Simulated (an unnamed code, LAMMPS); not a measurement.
# How settings change the result for glassy 38BaO-62TiO2 (mol %) (110 atoms)

Aim: see how far forces, energy, pressure and gap of glassy 38BaO-62TiO2 (mol %) (110 atoms) move when the settings change, and what each change costs. A setting counts as converged where the r.m.s. difference of forces stays under 1 % of the r.m.s. force.

Method: Kohn-Sham DFT, PBE, PAW (set soft_2), plane waves, in the unnamed code.

### 1. Starting point

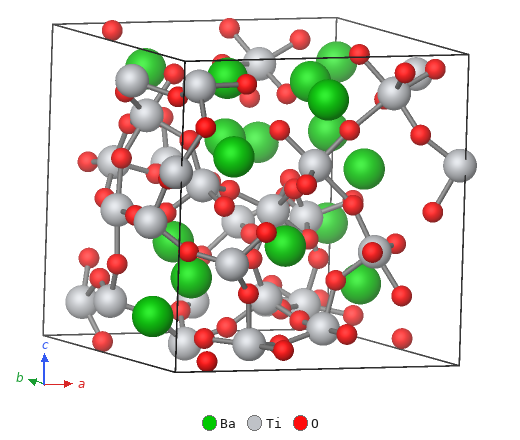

The starting structure, seen slightly off an axis (barium green, titanium light grey, oxygen red). Some periodic images of atoms are drawn too.

The cell holds 110 atoms: 16 Ba, 26 Ti and 68 O. Its edges and angles: a = 11.808 Å, b = 11.808 Å, c = 11.808 Å, α = 90.0°, β = 90.0°, γ = 90.0°. 110 atoms (16 Ba, 26 Ti, 68 O) placed at random at 4.67 g/cm³, melted at 4000 K for 10 ps at fixed volume with the Morse and Coulomb pair potential with partial charges (Pedone, Malavasi, Menziani, Cormack and Segre, J. Phys. Chem. B 110, 11780 (2006)). Quenched from 4000 K to 300 K at 20 K/ps and fixed volume, held 10 ps at zero pressure, then minimised at fixed cell.

Limits known from the start: The quench rate of 20 K/ps is many orders above laboratory rates, so the cell is likely richer in defects and strain than a real sample. The starting topology of bonds comes from the classical model, and needn't be the one that DFT or experiment would give. Only the Γ point is sampled, in a cell whose shortest periodic width is 12 Å. No spin–orbit coupling is included, so levels derived from the heavy atoms are approximate.

### 2. How the cell was made

A classical potential makes the cell.

This step: classical MD, Morse and Coulomb pair potential with partial charges (Pedone, Malavasi, Menziani, Cormack and Segre, J. Phys. Chem. B 110, 11780 (2006)) (LAMMPS 22 Jul 2025 - Update 4).

The input, in.lmp:

```
# melt-quench of Ba16Ti26O68
units metal
atom_style charge
boundary p p p
region box block 0 11.7178 0 11.7178 0 11.7178
create_box 3 box
mass 1 137.3270   # Ba
mass 2 47.8670   # Ti
mass 3 15.9990   # O
create_atoms 1 random 16 364961 NULL overlap 1.5 maxtry 2000
create_atoms 2 random 26 364968 NULL overlap 1.5 maxtry 2000
create_atoms 3 random 68 364975 NULL overlap 1.5 maxtry 2000
pair_style hybrid/overlay pedone 5.5 coul/long 8.0
pair_coeff * * coul/long
pair_coeff 1 3 pedone 0.065011 1.547596 3.393410 5   # Ba-O
pair_coeff 2 3 pedone 0.024235 2.254703 2.708943 1   # Ti-O
pair_coeff 3 3 pedone 0.042395 1.379316 3.618701 22   # O-O
set type 1 charge 1.2
set type 2 charge 2.4
set type 3 charge -1.2
kspace_style pppm 1.0e-4
neigh_modify delay 0 every 1 check yes
thermo_style custom step time temp pe press density
thermo_modify norm yes
timestep 0.002
thermo 100
min_style cg
minimize 1e-4 1e-4 200 2000
reset_timestep 0
velocity all create 4000 364962 mom yes dist gaussian
fix lim all nve/limit 0.05
fix lan all langevin 4000 4000 0.2 364963 zero yes
thermo 500
run 1000 post no
# [... 10 lines left out ...]
thermo 1666
fix md all npt temp 300 300 0.2 iso 0 0 2
run 5000 post no
unfix md
thermo 100
min_style cg
minimize 0 1e-3 2000 20000
write_dump all custom glass.dump id type xs ys zs modify sort id
```

Run with:

```bash
> lmp -in in.lmp -log none -nocite
```

Numbers of over 12 decimals in the logs are rounded to 6 here.

Output:

```text
LAMMPS (22 Jul 2025 - Update 4)
Created orthogonal box = (0 0 0) to (11.7178 11.7178 11.7178)
Created 16 atoms
Created 26 atoms
Created 68 atoms
PPPM initialization ...
  G vector (1/distance) = 0.3756477
  grid = 12 12 12
  estimated relative force accuracy = 7.6763825e-05
   Step          Time           Temp          PotEng         Press         Density
         0   0              0              0.043450855    939975.85      4.6749916
        97   0.194          0             -12.782316      60911.489      4.6749916
Minimization stats:
  Stopping criterion = energy tolerance
  Energy initial, next-to-last, final =
    0.0434508551012672  -12.7811060778282  -12.7823162792553
  Force two-norm initial, final = 299.20316 1.9743987
  Iterations, force evaluations = 97 123
   Step          Time           Temp          PotEng         Press         Density
         0   0              4000          -12.782316      98325.303      4.6749916
       500   1              2202.9544     -12.544036      88831.073      4.6749916
      1000   2              2126.6095     -12.554428      93794.81       4.6749916
   Step          Time           Temp          PotEng         Press         Density
[... 2 lines left out ...]
      2499   4.998          4156.7006     -12.329791      137326.98      4.6749916
      3332   6.664          3709.4432     -12.185564      124127.18      4.6749916
      4165   8.33           4293.9851     -12.239294      172588.78      4.6749916
      4998   9.996          3582.2728     -12.237922      144576.55      4.6749916
      5831   11.662         3562.3108     -12.190514      128026.79      4.6749916
[... 1 line left out ...]
   Step          Time           Temp          PotEng         Press         Density
[... 12 lines left out ...]
   Step          Time           Temp          PotEng         Press         Density
[... 3 lines left out ...]
    103292   206.584        306.70287     -12.909056     -3451.6826      4.5254222
    103500   207            280.11936     -12.914009      2659.0149      4.5687039
   Step          Time           Temp          PotEng         Press         Density
    103500   207            280.11936     -12.914007      2660.0697      4.5687039
    103519   207.038        280.11936     -12.949795     -1265.5933      4.5687039
Minimization stats:
  Stopping criterion = linesearch alpha is zero
  Energy initial, next-to-last, final =
     -12.9140072769779  -12.9497949454856  -12.9497949454856
  Force two-norm initial, final = 11.109189 0.63404938
  Iterations, force evaluations = 19 94
```

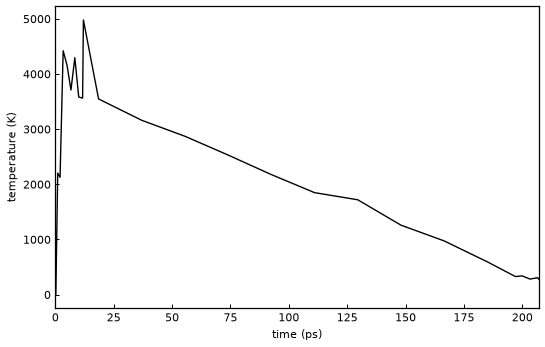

Temperature, plotted against time.

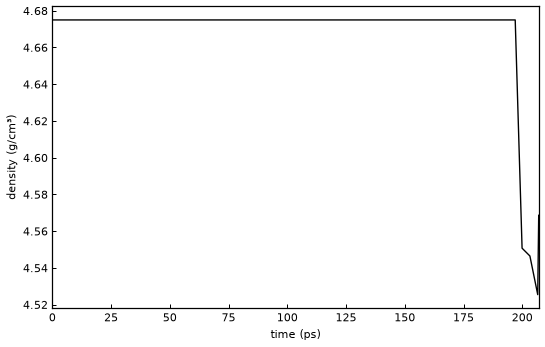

Density, plotted against time.

### 3. Plane-wave single point

The first run fixes the reference, at a cutoff of 420 eV.

The input, input.yaml:

```yaml
crystal:
  lattice:
    - [11.80797, 0.0, 0.0]
    - [0.0, 11.80797, 0.0]
    - [0.0, 0.0, 11.80797]
  atoms:
    - { symbol: Ba, position: [0.82589, 0.38798, 0.58967] }
    - { symbol: Ba, position: [0.477, 0.21936, 0.36962] }
    - { symbol: Ba, position: [0.7265, 0.97817, 0.60758] }
    - { symbol: Ba, position: [0.00835, 0.20094, 0.15562] }
    - { symbol: Ba, position: [0.3183, 0.72242, 0.32718] }
    - { symbol: Ba, position: [0.33178, 0.38392, 0.89268] }
    - { symbol: Ba, position: [0.27753, 0.88393, 0.8649] }
    - { symbol: Ba, position: [0.53554, 0.05563, 0.85779] }
    - { symbol: Ba, position: [0.83705, 0.68672, 0.67603] }
    - { symbol: Ba, position: [0.94195, 0.86596, 0.87447] }
    - { symbol: Ba, position: [0.64134, 0.41836, 0.87096] }
    - { symbol: Ba, position: [0.48381, 0.70943, 0.65554] }
    - { symbol: Ba, position: [0.27101, 0.1877, 0.66462] }
    - { symbol: Ba, position: [0.93357, 0.88149, 0.35484] }
    - { symbol: Ba, position: [0.23653, 0.40563, 0.2511] }
    - { symbol: Ba, position: [0.84653, 0.43383, 0.21518] }
    - { symbol: Ti, position: [0.14736, 0.82249, 0.57517] }
    - { symbol: Ti, position: [0.55006, 0.51083, 0.16527] }
    - { symbol: Ti, position: [0.40384, 0.96692, 0.54888] }
    - { symbol: Ti, position: [0.56097, 0.49845, 0.4483] }
    - { symbol: Ti, position: [0.99668, 0.38496, 0.89183] }
    - { symbol: Ti, position: [0.33314, 0.64445, 0.00879] }
    - { symbol: Ti, position: [0.82029, 0.16899, 0.85881] }
    - { symbol: Ti, position: [0.61071, 0.86232, 0.36873] }
    - { symbol: Ti, position: [0.32818, 0.15056, 0.06524] }
    - { symbol: Ti, position: [0.74792, 0.64424, 0.40498] }
    - { symbol: Ti, position: [0.04318, 0.56458, 0.45435] }
    - { symbol: Ti, position: [0.06351, 0.6394, 0.15198] }
    - { symbol: Ti, position: [0.58134, 0.23656, 0.62362] }
    - { symbol: Ti, position: [0.2975, 0.47071, 0.53849] }
    - { symbol: Ti, position: [0.78026, 0.71113, 0.11574] }
    - { symbol: Ti, position: [0.00231, 0.04578, 0.63761] }
    - { symbol: Ti, position: [0.61594, 0.75167, 0.88899] }
    - { symbol: Ti, position: [0.0078, 0.23776, 0.4547] }
    - { symbol: Ti, position: [0.47234, 0.89168, 0.11071] }
    - { symbol: Ti, position: [0.62189, 0.22521, 0.10005] }
    - { symbol: Ti, position: [0.12005, 0.14261, 0.89957] }
    - { symbol: Ti, position: [0.09235, 0.91075, 0.11587] }
    - { symbol: Ti, position: [0.7576, 0.1452, 0.35391] }
    - { symbol: Ti, position: [0.2263, 0.0814, 0.33211] }
    - { symbol: Ti, position: [0.14817, 0.58907, 0.75286] }
    - { symbol: Ti, position: [0.77764, 0.99104, 0.09861] }
    - { symbol: O, position: [0.42718, 0.5449, 0.51183] }
    - { symbol: O, position: [0.2865, 0.14199, 0.90297] }
    - { symbol: O, position: [0.10247, 0.0473, 0.77921] }
    - { symbol: O, position: [0.50084, 0.89535, 0.25714] }
    - { symbol: O, position: [0.05237, 0.56507, 0.62038] }
    - { symbol: O, position: [0.65616, 0.62349, 0.80693] }
    - { symbol: O, position: [0.12667, 0.97331, 0.55833] }
    - { symbol: O, position: [0.42715, 0.533, 0.072] }
    - { symbol: O, position: [0.74348, 0.79635, 0.45293] }
    - { symbol: O, position: [0.68179, 0.19973, 0.73996] }
    - { symbol: O, position: [0.8108, 0.67895, 0.26792] }
    - { symbol: O, position: [0.02711, 0.39275, 0.45728] }
    - { symbol: O, position: [0.82863, 0.08382, 0.21788] }
    - { symbol: O, position: [0.22338, 0.26659, 0.07239] }
    - { symbol: O, position: [0.68359, 0.00446, 0.37035] }
    - { symbol: O, position: [0.92716, 0.65228, 0.08559] }
    - { symbol: O, position: [0.96539, 0.1747, 0.9331] }
    - { symbol: O, position: [0.11812, 0.29606, 0.84806] }
    - { symbol: O, position: [0.63122, 0.06548, 0.10052] }
    - { symbol: O, position: [0.12437, 0.81708, 0.99912] }
    - { symbol: O, position: [0.12066, 0.18662, 0.36318] }
    - { symbol: O, position: [0.9819, 0.39644, 0.04052] }
    - { symbol: O, position: [0.1582, 0.74278, 0.70726] }
    - { symbol: O, position: [0.92459, 0.07359, 0.48636] }
    - { symbol: O, position: [0.46879, 0.22234, 0.05147] }
    - { symbol: O, position: [0.07931, 0.73706, 0.47062] }
    - { symbol: O, position: [0.57219, 0.36746, 0.53418] }
    - { symbol: O, position: [0.58202, 0.70321, 0.34955] }
    - { symbol: O, position: [0.32477, 0.04107, 0.43782] }
    - { symbol: O, position: [0.52207, 0.88886, 0.49548] }
    - { symbol: O, position: [0.63117, 0.84906, 0.76936] }
    - { symbol: O, position: [0.78905, 0.02583, 0.94266] }
    - { symbol: O, position: [0.73358, 0.85666, 0.16261] }
    - { symbol: O, position: [0.1469, 0.98642, 0.24687] }
    - { symbol: O, position: [0.37171, 0.76855, 0.09907] }
    - { symbol: O, position: [0.72359, 0.23313, 0.97877] }
    [... 26 atom lines left out ...]
    - { symbol: O, position: [0.68745, 0.49731, 0.3541] }
    - { symbol: O, position: [0.88425, 0.58847, 0.46395] }
    - { symbol: O, position: [0.66084, 0.58952, 0.53645] }
    - { symbol: O, position: [0.13112, 0.04415, 0.02662] }
    - { symbol: O, position: [0.24924, 0.60898, 0.88144] }
    - { symbol: O, position: [0.47934, 0.29386, 0.73282] }
kpoints:
  mp_grid: { grid: [1, 1, 1] }
hamiltonian:
  xc: pbe
scf:
  occupations: { method: gaussian, width: 0.05 }
output:
  forces: true
  stress: true
  populations: intrinsic
  dos:
    method: { smearing: { sigma: 0.08 } }
    de: 0.1
    projected: { site_lists: { Ba: [Ba], O: [O], Ti: [Ti] } }
  eigenvalues: true
  write_density: true
  write_potential: true
  volumetric_format: npy
```

Run with:

```bash
> dft run input.yaml --threads 4 --pin off --max-ram 8192MiB --backend cpu --events-out ev --progress --plain --runs-dir out
```

Output:

```text
Engine: dft, x86_64-unknown-linux-gnu
Pseudopotentials: kind: paw
Pseudopotential: Ba, paw, valence charge 10, recommended cutoff 420 eV (normal), Ba.paw
Pseudopotential: Ti, paw, valence charge 12, recommended cutoff 420 eV (normal), Ti.paw
Pseudopotential: O, paw, valence charge 6, recommended cutoff 420 eV (normal), O.paw
[... 5 lines on functional and potentials left out ...]
Crystal: 110 atoms, lattice volume = 1646.363 Å³
Basis set: ecut = 420 eV, 32231 PW (Γ), exchange–correlation on 160×160×160 points (8 copies of the dense FFT grid, shifted against one another)
Bands: 550, of which v1, the nominal top of the filled ones, is band 440 counted from 1 (439 counted from 0)
Symmetry: 1 space group operations
Space group: P1 (ITA 1), of the structure as read, at distance tolerance 1.2e-4 Å
k-points: 1
[... 7 lines on functional and potentials left out ...]
Initial density: superposition of atomic densities (neutral atoms: chi_scale 0, normalization atom), corrected by the library's trained network
Initial wavefunctions: pseudopotential atomic-orbital guess
Functional: x = pbe(κ = 0.804, μ = 0.219515), c = pbe(β = 0.066725)
SCF iter   1: F=—  HF=-198925.342950 eV  |F-HF|=—  |Δ(HF+E_count)|=         —  Δρ=3.74e-3  dr2=2.08e-1  ethr=1.77e-3  ⟨swp⟩=6.0  Hψ=2397  notcnv=0  defer=37
preconditioner: auto → Resta (q_TF=auto, 2.458 Å⁻¹)  ε∞=5.6  [insulator: Δε(μ)=2.386 eV  Ē_g=10.740 eV  σ=0.050 eV  W_gap=1.00  n_scr=436 (ndim 8)  ℏωp=23.2 eV  f_vac=0.057  D(μ)=0.00/eV (n_scr^D=0)  ε∞_Penn≈5.6]
SCF iter   2: F=—  HF=-198925.335101 eV  |F-HF|=—  |Δ(HF+E_count)|=   7.85e-3  Δρ=2.10e-3  dr2=4.85e-2  ethr=2.36e-5  ⟨swp⟩=2.0  Hψ=901  notcnv=0  defer=103
SCF iter   3: F=—  HF=-198925.334887 eV  |F-HF|=—  |Δ(HF+E_count)|=   2.13e-4  Δρ=1.01e-3  dr2=1.55e-2  ethr=5.51e-6  ⟨swp⟩=2.0  Hψ=892  notcnv=0  defer=103
SCF iter   4: F=—  HF=-198925.336966 eV  |F-HF|=—  |Δ(HF+E_count)|=   2.08e-3  Δρ=4.64e-4  dr2=4.47e-3  ethr=1.76e-6  ⟨swp⟩=2.0  Hψ=808  notcnv=0  defer=103
SCF iter   5: F=—  HF=-198925.337076 eV  |F-HF|=—  |Δ(HF+E_count)|=   1.10e-4  Δρ=1.51e-4  dr2=5.50e-4  ethr=5.08e-7  ⟨swp⟩=2.0  Hψ=650  notcnv=0  defer=103
SCF iter   6: F=—  HF=-198925.337095 eV  |F-HF|=—  |Δ(HF+E_count)|=   1.89e-5  Δρ=8.96e-5  dr2=1.54e-4  ethr=6.25e-8  ⟨swp⟩=2.0  Hψ=708  notcnv=0  defer=103
SCF iter   7: F=—  HF=-198925.337097 eV  |F-HF|=—  |Δ(HF+E_count)|=   2.40e-6  Δρ=4.28e-5  dr2=3.38e-5  ethr=1.75e-8  ⟨swp⟩=2.0  Hψ=724  notcnv=0  defer=103
SCF iter   8: F=—  HF=-198925.337378 eV  |F-HF|=—  |Δ(HF+E_count)|=   2.81e-4  Δρ=2.07e-5  dr2=7.95e-6  ethr=3.84e-9  ⟨swp⟩=3.0  Hψ=991  notcnv=0  defer=96
SCF iter   9: F=—  HF=-198925.337381 eV  |F-HF|=—  |Δ(HF+E_count)|=   2.87e-6  Δρ=9.66e-6  dr2=1.90e-6  ethr=9.03e-10  ⟨swp⟩=2.0  Hψ=855  notcnv=0  defer=96
SCF iter  10: F=—  HF=-198925.337382 eV  |F-HF|=—  |Δ(HF+E_count)|=   9.46e-7  Δρ=5.03e-6  dr2=5.40e-7  ethr=2.16e-10  ⟨swp⟩=2.0  Hψ=879  notcnv=0  defer=96
SCF iter  11: F=—  HF=-198925.337382 eV  |F-HF|=—  |Δ(HF+E_count)|=   2.67e-7  Δρ=3.22e-6  dr2=2.00e-7  ethr=6.13e-11  ⟨swp⟩=2.0  Hψ=839  notcnv=0  defer=96
SCF iter  12: F=-198925.337382 eV  HF=-198925.337382 eV  |F-HF|=1.23e-8  |Δ(HF+E_count)|=   3.14e-8  Δρ=1.15e-6  dr2=2.82e-8  ethr=1.14e-11  ⟨swp⟩=16.0  Hψ=4408  notcnv=0
SCF 1 converged in 12 iterations: F = -198925.337382 eV  dr2 = 2.82e-8
  greatest PAW one-centre occupation: 0.999 electrons in one spin orbital (limit 2), on the Ti atom at site 25 (counted from 0), in its partial waves of l = 0
SCF converged after 12 iterations
Free energy (F): -198925.337382 eV
Harris-Foulkes:  -198925.337382 eV  (|F-HF|=1.23e-8)
Internal energy: -198925.337382 eV  (E = F + TS)
E sigma→0 (E₀):  -198925.337382 eV
Fermi energy:    8.841774 eV
--- Per-component energies (eV) ---
  E_band       = -6404.586404
  E_kinetic    = 21747.589699
  E_local      = -68309.214973  (includes V_loc(G=0)·N_el)
  E_nonlocal   = 4258.365498
  E_hartree    = 27536.801688
  E_xc         = -10300.523173
  E_vxc        = -11819.014663  (∫ρ·V_xc dr)
  E_paw        = -121543.353805  (= ΣΔE_a)
  E_vpaw       = -7356.080764  (= ΣTr[D̂ρ^β])
  E_aug_tail   = 0.168363  (compensation charges beyond the density's cutoff)
  E_ewald      = -52315.170680
  E_smearing   = -0.000000  (= −TS)
  E_closure    = 0.000000  (closes the sum)
  Σ components = -198925.337382   (vs F -198925.337382, Δ=0.00e0)
--- Forces (eV/Å), atoms counted from 1 ---
  atom   1  Ba     0.07745709    -0.51003051    -0.52386971
  atom   2  Ba     0.23342962    -0.21127972     0.11476309
  atom   3  Ba     0.30492841     0.86897279    -0.58163067
  atom   4  Ba     0.06748679    -0.99941163    -0.79643944
  atom   5  Ba     0.15002194     0.21624829     0.13286706
  atom   6  Ba    -0.64797871    -0.43098620     0.12160650
  atom   7  Ba    -0.53925517    -0.02171198     0.59955686
  atom   8  Ba     0.38365759    -0.04140690     0.65373969
  atom   9  Ba    -0.07810559    -0.23019481    -0.65503915
  atom  10  Ba     0.08194369     0.73730846     1.01518663
  atom  11  Ba     0.40472699    -0.03026564     0.13217448
  atom  12  Ba     0.08194711    -0.47446621    -0.06170486
  atom  13  Ba    -0.27509511     0.01822697    -0.44476846
  atom  14  Ba    -0.05512556     0.17750762     0.09109758
[...]
atom 109  O     -0.06960576    -0.21113157    -0.24304203
  atom 110  O     -0.45568613     0.21071668     0.54286893
  max |Σ_I F_I| component: 1.01e-4 eV/Å
--- Stress (GPa, compression-positive) ---
        2.772176      -0.812449      -0.706202
       -0.812449       2.796272       0.989570
       -0.706202       0.989570       2.721139
  P = ⅓ Tr σ = 2.7632 GPa (27.632 kbar)
--- Band table (eV) ---
  k-point 0: bands = ["-49.2848", "-49.0720", "-48.9384", "-48.9316", [... 534 levels ...], "12.7271", "12.7840", "12.7956", "12.8391", "12.8425", "12.8815", "12.8901", "12.9059", "12.9490", "12.9722", "12.9920", "13.0169"]
--- intrinsic populations: 110 sites ---
  site symbol       q [e]
     0     Ba      8.2144
     1     Ba      8.2148
     2     Ba      8.2394
[...]
109      O      7.1703
  spilling = 0.000000 (of n_electrons = 880.000000)
```

Run time: 51 s. Hardware: 4 threads of Intel Xeon Platinum 8259CL at 2.50GHz (Skylake/Cascade Lake), shared host; peak memory 2.7 GiB; 2.9 min of CPU time.

Numbers from this run:

```yaml
free_energy: -198925.3374 eV
free_energy_per_atom: -1808.4122 eV/atom
scf_cycles: 12
pressure: 2.763 GPa
r_m_s_force_component: 0.6853 eV/Å
longest_force: 2.563 eV/Å
fermi_energy: 8.842 eV
spacing_of_highest_filled_and_lowest_empty_level: 2.393 eV
```

The r.m.s. force component of 0.69 eV/Å and the pressure of 2.8 GPa set the scale for the differences below.

(Continued in part 2 of 3.)

[Logs are printed without paths, hosts, clocks, repeated set-up lines and the standing remarks that a program may print on its own settings, such as how far it seeks lower states.]

[Hosts, paths, dates, database ids (printed as entryN), source tags and the programs' standing remarks are cut or masked in the printed files.]
